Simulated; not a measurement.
# Charge state −1 of B_i (void) in AlN (F-43m)

Aim: the structure, spin and electronic states of B_i (void) in AlN (F-43m) with charge −1. The model is a cell of 54 host atoms with 1 B put in.

Main program and level: unnamed code; plane-wave PAW DFT, r2SCAN; relaxation and single points of a defect supercell at fixed charge in a uniform background.

## Step 1: Starting point

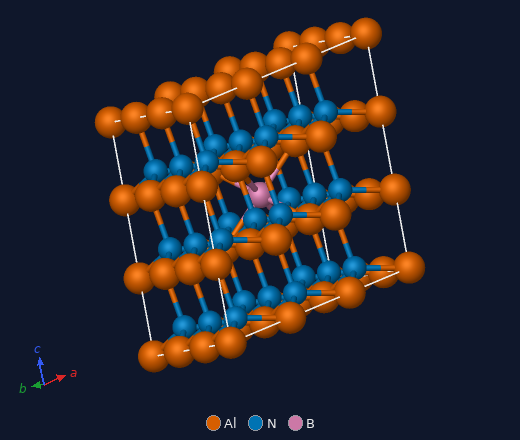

The cell as given, slightly off an axis (aluminium orange, nitrogen blue, boron pink). Bonds to atoms that aren't drawn are left out. Some periodic images of atoms are drawn too.

The cell holds 55 atoms: 27 Al, 27 N and 1 B. Its edges and angles: a = 9.269 Å, b = 9.269 Å, c = 9.269 Å, α = 60.0°, β = 60.0°, γ = 60.0°. It derives from AlN (space group F-43m). Nearest the centre at fractional (0.167, 0.833, 0.833): B55 at 0.00 Å, N18 at 1.89 Å, N36 at 1.89 Å, N14 at 1.89 Å, N6 at 1.89 Å, Al35 at 2.18 Å, Al31 at 2.18 Å, Al23 at 2.18 Å. The cell carries charge −1.

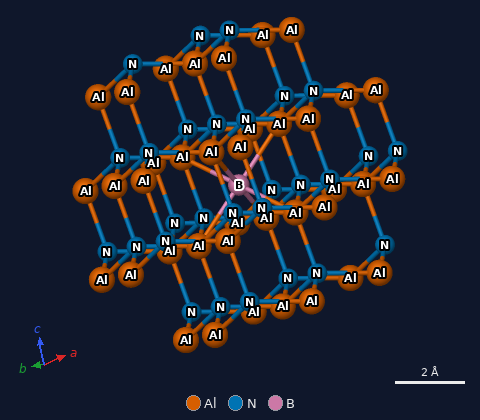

The atoms within 5 Å of the centre.

Coordinates:

```xyz
55
Lattice="0.0000 6.5542 6.5542 6.5542 0.0000 6.5542 6.5542 6.5542 0.0000" Properties=species:S:1:pos:R:3 pbc="T T T"
Al    0.0000    0.0000    0.0000
N     1.0924    1.0924    1.0924
Al    2.1847    2.1847    0.0000
N     3.2771    3.2771    1.0924
Al    4.3695    4.3695    0.0000
N     5.4618    5.4618    1.0924
Al    2.1847    0.0000    2.1847
N     3.2771    1.0924    3.2771
Al    4.3695    2.1847    2.1847
N     5.4618    3.2771    3.2771
Al    6.5542    4.3695    2.1847
N     7.6466    5.4618    3.2771
Al    4.3695    0.0000    4.3695
N     5.4618    1.0924    5.4618
Al    6.5542    2.1847    4.3695
N     7.6466    3.2771    5.4618
Al    8.7389    4.3695    4.3695
N     9.8313    5.4618    5.4618
Al    0.0000    2.1847    2.1847
N     1.0924    3.2771    3.2771
Al    2.1847    4.3695    2.1847
N     3.2771    5.4618    3.2771
Al    4.3695    6.5542    2.1847
N     5.4618    7.6466    3.2771
Al    2.1847    2.1847    4.3695
N     3.2771    3.2771    5.4618
Al    4.3695    4.3695    4.3695
N     5.4618    5.4618    5.4618
Al    6.5542    6.5542    4.3695
N     7.6466    7.6466    5.4618
Al    4.3695    2.1847    6.5542
N     5.4618    3.2771    7.6466
Al    6.5542    4.3695    6.5542
N     7.6466    5.4618    7.6466
Al    8.7389    6.5542    6.5542
N     9.8313    7.6466    7.6466
Al    0.0000    4.3695    4.3695
N     1.0924    5.4618    5.4618
Al    2.1847    6.5542    4.3695
N     3.2771    7.6466    5.4618
Al    4.3695    8.7389    4.3695
N     5.4618    9.8313    5.4618
Al    2.1847    4.3695    6.5542
N     3.2771    5.4618    7.6466
Al    4.3695    6.5542    6.5542
N     5.4618    7.6466    7.6466
Al    6.5542    8.7389    6.5542
N     7.6466    9.8313    7.6466
Al    4.3695    4.3695    8.7389
N     5.4618    5.4618    9.8313
Al    6.5542    6.5542    8.7389
N     7.6466    7.6466    9.8313
Al    8.7389    8.7389    8.7389
N     9.8313    9.8313    9.8313
B    10.9236    6.5542    6.5542
```

Screening for the image-charge correction: ε∞ = 4.64, ε0 = 8.51, computed on the host (DFPT, PBEsol, on the r2SCAN cell), and a cell off the functional's own equilibrium shifts the ionic part.

The cell's shortest repeat is 9.3 Å.

## Step 2: Geometry, r2SCAN

Random displacements of about 0.05 Å break the site symmetry at the start, so that the relaxation can reach a distorted minimum if there is one. Forces are taken at one point at (¼, ¼, ¼). The cell holds 1 electron more than the neutral one, with a uniform background that keeps it neutral on the whole.

Input file qm1.relax/input.yaml:

```yaml
crystal:
  lattice:
    - [0.0, 2.18472995, 2.18472995]
    - [2.18472995, 0.0, 2.18472995]
    - [2.18472995, 2.18472995, 0.0]
  atoms:
    - { symbol: Al, position: [0.0, 0.0, 0.0] }
    - { symbol: "N", position: [0.25, 0.25, 0.25] }
  supercell: [3, 3, 3]
  defects:
    - { interstitial: { symbol: B, position: [0.166667, 0.833333, 0.833333] } }
total_charge: -1
basis:
  ecutwfc: 500
  xc_grid: 2
hamiltonian:
  xc: r2scan
  pseudopotentials: { kind: paw, paw: { folder: soft_1 } }
kpoints:
  mp_grid: { grid: [1, 1, 1], shift: [0.25, 0.25, 0.25] }
scf:
  occupations: { method: fixed }
  max_iter: 60
output:
  forces: true
  charged_corrections: { epsilon: 4.64, static_epsilon: 8.51 }
relax:
  f_tol: 0.02
  max_steps: 80
  random_displacement: { amplitude: 0.05, seed: 1114 }
checkpoint:
  write: "../qm1.relax.run"
  compress: false
  write_wavefunctions: true
  write_every: 100000
```

Run with:

```bash
dft run input.yaml --threads 4 --pin off --max-ram 7536MiB --backend cpu --events-out ev --progress --plain --runs-dir out
```

Numbers of over 12 decimals in the logs are rounded to 6 here.

The program printed:

```text
[... repeated set-up lines and file paths are left out, and long positions are rounded to six places ...]
Engine: dft, aarch64-unknown-linux-gnu
Pseudopotentials: kind: paw
Pseudopotential: Al, paw, valence charge 3, recommended cutoff 500 eV (meta_gga), soft_1/Al.paw
Pseudopotential: N, paw, valence charge 5, recommended cutoff 500 eV (meta_gga), soft_1/N.paw
Pseudopotential: B, paw, valence charge 3, recommended cutoff 500 eV (meta_gga), soft_1/B.paw
Functional definition: r2SCAN
  parameter k0 = 0.174
  parameter k1 = 0.065
  parameter a1 = 4.9479
  exchange = r2scan_x(k0 = k0, k1 = k1, a1 = a1)
  correlation = r2scan_c
Crystal: 55 atoms, lattice volume = 563.102 Å³
Basis set: ecut = 500 eV, 14331 PW (Γ), exchange–correlation on 144×144×144 points (8 copies of the dense FFT grid, shifted against one another)
Bands: 165, of which v1, the nominal top of the filled ones, is band 110 counted from 1 (109 counted from 0)
Symmetry: 1 space group operations
k-points: 1
Non-local potential: Al, projectors of the file, l = 0: 2, l = 1: 2, l = 2: 1
Non-local potential: N, projectors of the file, l = 0: 2, l = 1: 2, l = 2: 1
Non-local potential: B, projectors of the file, l = 0: 2, l = 1: 2, l = 2: 1
PAW form: soft (Blöchl's): semilocal exchange-correlation on the pseudo side does not see the compensation charge
PAW frozen core: Al, regenerated for the run's functional (the file was generated under x = pbe(κ = 0.804, μ = 0.219515), c = pbe(β = 0.066725))
PAW frozen core: N, regenerated for the run's functional (the file was generated under x = pbe(κ = 0.804, μ = 0.219515), c = pbe(β = 0.066725))
PAW frozen core: B, regenerated for the run's functional (the file was generated under x = pbe(κ = 0.804, μ = 0.219515), c = pbe(β = 0.066725))
PAW one-centre angular grid: Al, 302 points (default); XC on 160 Gauss nodes
PAW one-centre angular grid: N, 302 points (default); XC on 160 Gauss nodes
PAW one-centre angular grid: B, 302 points (default); XC on 223 of its mesh's 2233 points in the sphere
Initial density: superposition of atomic densities (chi_scale 0.1, normalization cell, long waves kept (reshape's long-wave potential 0.07 eV rms))
Initial wavefunctions: pseudopotential atomic-orbital guess
Functional: x = r2scan, c = r2scan; τ floored in thin density (d = 2e-4 eV/Å³)
SCF iter   1: F=—  HF=-25223.900310 eV  |F-HF|=—  |Δ(HF+E_count)|=         —  Δρ=1.30e-1  dr2=1.22e2  dr2_τ=1.44e1  ethr=3.10e-3  ⟨swp⟩=4.0  Hψ=543  notcnv=0  defer=52
preconditioner: auto → Resta (q_TF=auto, 2.333 Å⁻¹)  ε∞=3.4  [insulator: Δε(μ)=0.384 eV  Ē_g=15.117 eV  n_scr=112 (ndim 8)  ℏωp=23.2 eV  f_vac=0.000  ε∞_Penn≈3.4]
SCF iter   2: F=—  HF=-25195.612364 eV  |F-HF|=—  |Δ(HF+E_count)|=    2.83e1  Δρ=4.62e-2  dr2=8.23e0  dr2_τ=2.60e0  ethr=3.10e-3  ⟨swp⟩=4.0  Hψ=361  notcnv=0  defer=53
SCF iter   3: F=—  HF=-25197.926670 eV  |F-HF|=—  |Δ(HF+E_count)|=    2.31e0  Δρ=2.39e-2  dr2=2.20e0  dr2_τ=1.26e-1  ethr=3.10e-3  ⟨swp⟩=3.0  Hψ=210  notcnv=0  defer=53
SCF iter   4: F=—  HF=-25198.379345 eV  |F-HF|=—  |Δ(HF+E_count)|=   4.53e-1  Δρ=1.33e-2  dr2=1.81e0  dr2_τ=1.05e-1  ethr=9.99e-4  ⟨swp⟩=2.0  Hψ=258  notcnv=0  defer=53
SCF iter   5: F=—  HF=-25198.147770 eV  |F-HF|=—  |Δ(HF+E_count)|=   2.32e-1  Δρ=2.04e-3  dr2=2.12e-2  dr2_τ=2.20e-3  ethr=8.22e-4  ⟨swp⟩=3.0  Hψ=203  notcnv=0  defer=53
SCF iter   6: F=—  HF=-25198.150324 eV  |F-HF|=—  |Δ(HF+E_count)|=   2.55e-3  Δρ=1.17e-3  dr2=1.26e-2  dr2_τ=5.58e-4  ethr=9.64e-6  ⟨swp⟩=2.0  Hψ=219  notcnv=0  defer=53
SCF iter   7: F=—  HF=-25198.150330 eV  |F-HF|=—  |Δ(HF+E_count)|=   5.93e-6  Δρ=4.64e-4  dr2=1.58e-3  dr2_τ=8.96e-5  ethr=5.73e-6  ⟨swp⟩=2.0  Hψ=162  notcnv=0  defer=53
SCF iter   8: F=—  HF=-25198.150324 eV  |F-HF|=—  |Δ(HF+E_count)|=   6.20e-6  Δρ=1.06e-4  dr2=6.68e-5  dr2_τ=5.85e-6  ethr=7.17e-7  ⟨swp⟩=3.0  Hψ=228  notcnv=0  defer=53
SCF iter   9: F=—  HF=-25198.150351 eV  |F-HF|=—  |Δ(HF+E_count)|=   2.73e-5  Δρ=6.40e-5  dr2=2.93e-5  dr2_τ=2.31e-6  ethr=4.55e-9  ⟨swp⟩=5.0  Hψ=473  notcnv=0
SCF iter  10: F=-25198.150347 eV  HF=-25198.150351 eV  |F-HF|=4.22e-6  |Δ(HF+E_count)|=   5.21e-7  Δρ=3.33e-5  dr2=8.16e-6  dr2_τ=6.09e-7  ethr=4.55e-9  ⟨swp⟩=3.0  Hψ=501  notcnv=0
SCF 1 converged in 10 iterations: F = -25198.150347 eV  dr2 = 8.16e-6
  greatest PAW one-centre occupation: 0.832 electrons in one spin orbital (limit 2), on the N atom at site 35 (counted from 0), in its partial waves of l = 0
relax step   1: F+E_penalty+E_count = -25198.15034721 eV  Δ(F+E_penalty+E_count) = +0.000e0 eV  max|allowed force component| = 3.177e0 eV/Å  Δτ_max = 0.0000 Å  (10 SCF iters, dr2 threshold 1.00e-5 eV, accepted)
[... the SCF cycles and remarks between the steps are left out from here to the last step ...]
relax step   2: F+E_penalty+E_count = -25200.33373444 eV  Δ(F+E_penalty+E_count) = -2.183e0 eV  max|allowed force component| = 2.872e0 eV/Å  Δτ_max = 0.1163 Å  (6 SCF iters, dr2 threshold 1.00e-4 eV, accepted)
relax step   3: F+E_penalty+E_count = -25202.07287695 eV  Δ(F+E_penalty+E_count) = -1.739e0 eV  max|allowed force component| = 1.273e0 eV/Å  Δτ_max = 0.1949 Å  (6 SCF iters, dr2 threshold 1.00e-4 eV, accepted)
relax step   4: F+E_penalty+E_count = -25202.67210328 eV  Δ(F+E_penalty+E_count) = -5.992e-1 eV  max|allowed force component| = 1.146e0 eV/Å  Δτ_max = 0.1557 Å  (6 SCF iters, dr2 threshold 1.00e-4 eV, accepted)
relax step   5: F+E_penalty+E_count = -25203.00874698 eV  Δ(F+E_penalty+E_count) = -3.366e-1 eV  max|allowed force component| = 1.468e0 eV/Å  Δτ_max = 0.1145 Å  (6 SCF iters, dr2 threshold 1.00e-4 eV, accepted)
relax step   6: F+E_penalty+E_count = -25203.31221101 eV  Δ(F+E_penalty+E_count) = -3.035e-1 eV  max|allowed force component| = 1.152e0 eV/Å  Δτ_max = 0.0912 Å  (6 SCF iters, dr2 threshold 1.00e-4 eV, accepted)
relax step   7: F+E_penalty+E_count = -25203.53450904 eV  Δ(F+E_penalty+E_count) = -2.223e-1 eV  max|allowed force component| = 6.845e-1 eV/Å  Δτ_max = 0.2000 Å  (6 SCF iters, dr2 threshold 1.00e-4 eV, accepted)
relax step   8: F+E_penalty+E_count = -25203.62510140 eV  Δ(F+E_penalty+E_count) = -9.059e-2 eV  max|allowed force component| = 5.484e-1 eV/Å  Δτ_max = 0.0505 Å  (5 SCF iters, dr2 threshold 1.00e-4 eV, accepted)
relax step   9: F+E_penalty+E_count = -25203.67198070 eV  Δ(F+E_penalty+E_count) = -4.688e-2 eV  max|allowed force component| = 9.748e-1 eV/Å  Δτ_max = 0.1887 Å  (6 SCF iters, dr2 threshold 1.00e-4 eV, accepted)
relax step  10: F+E_penalty+E_count = -25203.72836946 eV  Δ(F+E_penalty+E_count) = -5.639e-2 eV  max|allowed force component| = 2.979e-1 eV/Å  Δτ_max = 0.0421 Å  (5 SCF iters, dr2 threshold 1.00e-4 eV, accepted)
[...]
relax step  18: F+E_penalty+E_count = -25204.38679611 eV  Δ(F+E_penalty+E_count) = -7.825e-3 eV  max|allowed force component| = 7.359e-1 eV/Å  Δτ_max = 0.0520 Å  (5 SCF iters, dr2 threshold 1.00e-4 eV, accepted)
relax step  19: F+E_penalty+E_count = -25204.41706768 eV  Δ(F+E_penalty+E_count) = -3.027e-2 eV  max|allowed force component| = 3.555e-1 eV/Å  Δτ_max = 0.1003 Å  (5 SCF iters, dr2 threshold 1.00e-4 eV, accepted)
relax step  20: F+E_penalty+E_count = -25204.42808947 eV  Δ(F+E_penalty+E_count) = -1.102e-2 eV  max|allowed force component| = 2.067e-1 eV/Å  Δτ_max = 0.0488 Å  (5 SCF iters, dr2 threshold 2.95e-5 eV, accepted)
relax step  21: F+E_penalty+E_count = -25204.42386023 eV  Δ(F+E_penalty+E_count) = +4.229e-3 eV  max|allowed force component| = 2.784e-1 eV/Å  Δτ_max = 0.0619 Å  (5 SCF iters, dr2 threshold 9.97e-6 eV, rejected (line search))
relax step  22: F+E_penalty+E_count = -25204.43388334 eV  Δ(F+E_penalty+E_count) = -5.794e-3 eV  max|allowed force component| = 1.247e-1 eV/Å  Δτ_max = 0.0302 Å  (7 SCF iters, accepted)
relax step  23: F+E_penalty+E_count = -25204.41508275 eV  Δ(F+E_penalty+E_count) = +1.880e-2 eV  max|allowed force component| = 2.902e-1 eV/Å  Δτ_max = 0.1000 Å  (6 SCF iters, dr2 threshold 5.26e-6 eV, rejected (line search))
relax step  24: F+E_penalty+E_count = -25204.43584381 eV  Δ(F+E_penalty+E_count) = -1.960e-3 eV  max|allowed force component| = 7.292e-2 eV/Å  Δτ_max = 0.0470 Å  (8 SCF iters, accepted)
relax step  25: F+E_penalty+E_count = -25204.43624431 eV  Δ(F+E_penalty+E_count) = -4.005e-4 eV  max|allowed force component| = 5.980e-2 eV/Å  Δτ_max = 0.0104 Å  (5 SCF iters, dr2 threshold 1.82e-6 eV, accepted)
relax step  26: F+E_penalty+E_count = -25204.43642549 eV  Δ(F+E_penalty+E_count) = -1.812e-4 eV  max|allowed force component| = 3.368e-2 eV/Å  Δτ_max = 0.0094 Å  (5 SCF iters, dr2 threshold 1.22e-6 eV, accepted)
SCF iter   1: F=—  HF=-25204.436797 eV  |F-HF|=—  |Δ(HF+E_count)|=         —  Δρ=2.61e-4  dr2=4.28e-4  dr2_τ=3.22e-4  ethr=2.16e-6  ⟨swp⟩=4.0  Hψ=327  notcnv=0  defer=53
SCF iter   2: F=—  HF=-25204.436734 eV  |F-HF|=—  |Δ(HF+E_count)|=   6.24e-5  Δρ=1.22e-4  dr2=7.56e-5  dr2_τ=1.51e-6  ethr=1.95e-7  ⟨swp⟩=2.0  Hψ=175  notcnv=0  defer=50
SCF iter   3: F=—  HF=-25204.436487 eV  |F-HF|=—  |Δ(HF+E_count)|=   2.48e-4  Δρ=2.91e-5  dr2=4.26e-6  dr2_τ=7.33e-7  ethr=3.44e-8  ⟨swp⟩=2.0  Hψ=225  notcnv=0  defer=50
SCF iter   4: F=—  HF=-25204.436487 eV  |F-HF|=—  |Δ(HF+E_count)|=   1.47e-7  Δρ=8.85e-6  dr2=3.51e-7  dr2_τ=3.92e-8  ethr=1.94e-9  ⟨swp⟩=2.0  Hψ=225  notcnv=0  defer=50
SCF iter   5: F=-25204.436487 eV  HF=-25204.436487 eV  |F-HF|=3.18e-9  |Δ(HF+E_count)|=   1.37e-7  Δρ=2.61e-6  dr2=3.20e-8  dr2_τ=3.39e-9  ethr=4.55e-11  ⟨swp⟩=4.0  Hψ=472  notcnv=0
SCF 27 converged in 5 iterations: F = -25204.436487 eV  dr2 = 3.20e-8
relax step  27: F+E_penalty+E_count = -25204.43648688 eV  Δ(F+E_penalty+E_count) = -6.139e-5 eV  max|allowed force component| = 4.878e-3 eV/Å  Δτ_max = 0.0042 Å  (5 SCF iters, accepted)
NSCF: frozen V_eff on 1 k-points
the band table was solved once a step of the walk had ended and its energy, with any forces and stress, was formed, with the checks that follow a solve (970 applications of the Hamiltonian). They found nothing against the state; [...]
iter 1 solved again at ethr=1.45e-11 eV; its pass at ethr=3.10e-3 eV (dr2=3.19e-8 eV) is discarded
SCF iter   1: F=—  HF=-25204.436487 eV  |F-HF|=—  |Δ(HF+E_count)|=         —  Δρ=2.61e-6  dr2=3.20e-8  dr2_τ=3.39e-9  ethr=1.45e-11  ⟨swp⟩=1.0  Hψ=459  notcnv=0
SCF iter   2: F=-25204.436487 eV  HF=-25204.436487 eV  |F-HF|=5.46e-9  |Δ(HF+E_count)|=   5.69e-9  Δρ=1.36e-6  dr2=9.04e-9  dr2_τ=5.08e-10  ethr=1.45e-11  ⟨swp⟩=3.0  Hψ=379  notcnv=0
SCF 28 converged in 2 iterations: F = -25204.436487 eV  dr2 = 9.04e-9
NSCF: frozen V_eff on 1 k-points
the band table was solved once a step of the walk had ended and its energy, with any forces and stress, was formed, with the checks that follow a solve (637 applications of the Hamiltonian). They found nothing against the state; [...]
SCF converged after 2 iterations
Free energy (F): -25204.436487 eV
Harris-Foulkes:  -25204.436487 eV  (|F-HF|=5.46e-9)
Internal energy: -25204.436487 eV  (E = F + TS)
E sigma→0 (E₀):  -25204.436487 eV
Fermi energy:    10.199569 eV
--- Per-component energies (eV) ---
  E_band       = 357.128840
  E_kinetic    = 4353.724103
  E_local      = -5720.556554  (includes V_loc(G=0)·N_el)
  E_nonlocal   = 1192.193772
  E_hartree    = 2138.305474
  E_xc         = -2646.819831
  E_vxc        = -3245.001351  (∫ρ·V_xc dr)
  E_paw        = -16419.194667  (= ΣΔE_a)
  E_vpaw       = -672.461225  (= ΣTr[D̂ρ^β])
  E_aug_tail   = -0.000038  (compensation charges beyond the density's cutoff)
  E_vtau       = 172.619205  (kinetic-family band-sum trace: ∫τ·v_τ [+ j·A + Jᵃ·Aᵃ] dr)
  E_ewald      = -8099.649135
  E_core_change = -2.439611  (= ΣΔE_core)
  E_smearing   = -0.000000  (= −TS)
  E_closure    = -0.000000  (closes the sum)
  E_deformation_potential = -17.439219  (in the stress; not in F)
  Σ components = -25204.436487   (vs F -25204.436487, Δ=0.00e0)
--- Forces (eV/Å), atoms counted from 1 ---
  atom   1  Al     0.00162953    -0.00309201    -0.00165334
  atom   2  N      0.00000292     0.00242488    -0.00004229
  [... 2 atoms left out ...]
  atom   5  Al     0.00104858     0.00016508     0.00051686
  atom   6  N      0.00150104     0.00497031    -0.00344000
  [... 6 atoms left out ...]
  atom  13  Al    -0.00054373    -0.00094800     0.00058348
  atom  14  N      0.00060575    -0.00272114     0.00398316
  [... 3 atoms left out ...]
  atom  18  N     -0.00126366     0.00067139     0.00021242
  [... 4 atoms left out ...]
  atom  23  Al    -0.00217619    -0.00020764     0.00083762
  [... 7 atoms left out ...]
  atom  31  Al    -0.00376302    -0.00004439     0.00053027
  [... 3 atoms left out ...]
  atom  35  Al     0.00023466     0.00057196     0.00015570
  atom  36  N      0.00328500    -0.00027539     0.00063592
  [... 18 atoms left out ...]
  atom  55  B      0.00123555    -0.00262120    -0.00224398
  max |Σ_I F_I| component: 1.31e-2 eV/Å
--- Charged-cell corrections in eV (Makov–Payne, q = -1.000 e, ε = 8.510) ---
  F (periodic)     = -25204.436487  (uncorrected; the corrections below are reported, never added to it)
  E_corr1          = +0.295917  (monopole, q²α_M/2εL)
  F Makov-Payne    = -25204.140570  (F + E_corr1; no measured alignment; for a localised charge, not one spread in a band: unchecked)
  no potential alignment in this run, which stands beside a crystal: run the host's input off dft write-host-input, and read the two finished runs by dft place-levels (neither reads a slab, a wire or a sheet, whose cell leaves a vacuum)
--- Band table (eV) ---
  k-point 0: bands = ["-9.1877", "-8.6199", "-8.0759", "-7.7319", [... 157 left out ...] "18.4863", "18.6600", "18.8142", "18.9055"]
--- Relaxed structure (27 steps of the walk, 25 accepted, 0 SCFs on fresh bases) ---
  F+E_penalty+E_count = -25204.43648688 eV   max|allowed force component| = 4.878e-3 eV/Å
  atoms:
    - { symbol: Al, position: [-0.031999, -0.028055, 0.066454] }
    - { symbol: N, position: [0.072322, 0.081813, 0.100658] }
    [... 2 atoms left out ...]
    - { symbol: Al, position: [0.002087, -0.001417, 0.662735] }
    - { symbol: N, position: [0.122007, 0.109608, 0.663529] }
    [... 6 atoms left out ...]
    - { symbol: Al, position: [-0.001877, 0.663887, 0.004467] }
    - { symbol: N, position: [0.076103, 0.726463, 0.108602] }
    [... 3 atoms left out ...]
    - { symbol: N, position: [0.088189, 0.747135, 0.752337] }
    [... 4 atoms left out ...]
    - { symbol: Al, position: [0.359760, -0.010329, 0.657613] }
    [... 7 atoms left out ...]
    - { symbol: Al, position: [0.322142, 0.684068, -0.010449] }
    [... 3 atoms left out ...]
    - { symbol: Al, position: [0.339515, 0.662303, 0.662182] }
    - { symbol: N, position: [0.432568, 0.737473, 0.739156] }
    [... 18 atoms left out ...]
    - { symbol: B, position: [0.116815, 1.009890, 0.834952] }
```

Run time: 3.2 min. Hardware: 4 threads of Arm Neoverse V1, shared host; peak memory 1.2 GiB.

[end of part 1 of 2]

[Logs are printed without paths, hosts, clocks, repeated set-up lines and the standing remarks that a program may print on its own settings, such as how far it seeks lower states.]

[Hosts, paths, dates, database ids (printed as entryN), source tags and the programs' standing remarks are cut or masked in the printed files.]

[A defect's name tells the site on which it was built; relaxed atoms can leave that site.]

[For some hosts the program warned that the k-mesh of the response run may be too coarse for force constants and the static dielectric constant; such warnings are not shown here.]
